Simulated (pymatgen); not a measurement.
# BP: X-ray and neutron lines compared

BP in the cubic space group F4̄3m, with a = 4.538 Å. The two patterns below are simulations from the same structure, for Ag Kα radiation (0.5609 Å) and neutrons of 1.909 Å (without magnetic scattering). The axis d doesn’t depend on the wavelength, so lines of the same planes stand at the same place.

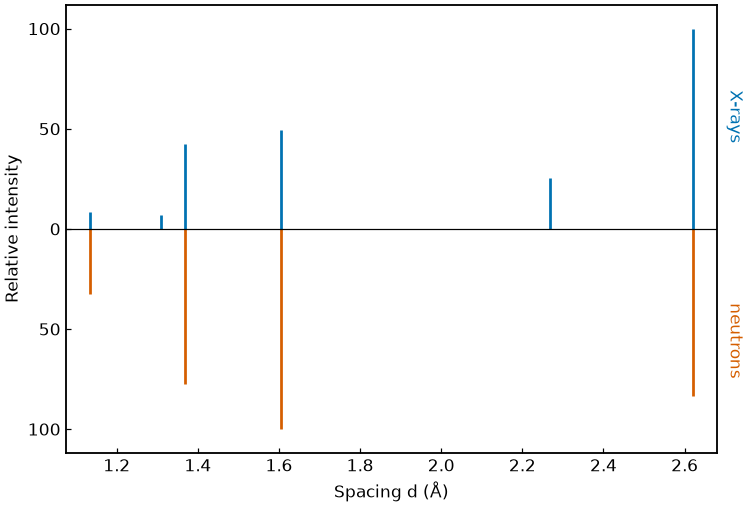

In the range that both cover, (111) (d = 2.620 Å) is the strongest line with X-rays and (220) (d = 1.604 Å) with neutrons. (220) goes from 49 % with X-rays to 100 % with neutrons. X-rays scatter from electrons, so P with 15 of them outweighs B with 5, and the atoms' scattering falls off towards small d. Neutrons scatter from nuclei, without such a fall-off, and with scattering lengths that have nothing to do with the number of electrons: 5.1 fm for P and 5.3 fm for B. The X-ray pattern was computed with the atoms at rest, the neutron pattern with B factors of 0.6 to 0.8 Å². Both patterns are scaled to their strongest line in the range shown; lines under about 1 % are missing.

Measured cost of the runs behind these results (pymatgen, BP), all on 1 thread of Arm Neoverse V1, shared host:

| run | wall time |
| --- | --- |
| X-ray powder pattern | 1.5 s |
| neutron powder pattern | 1.4 s |
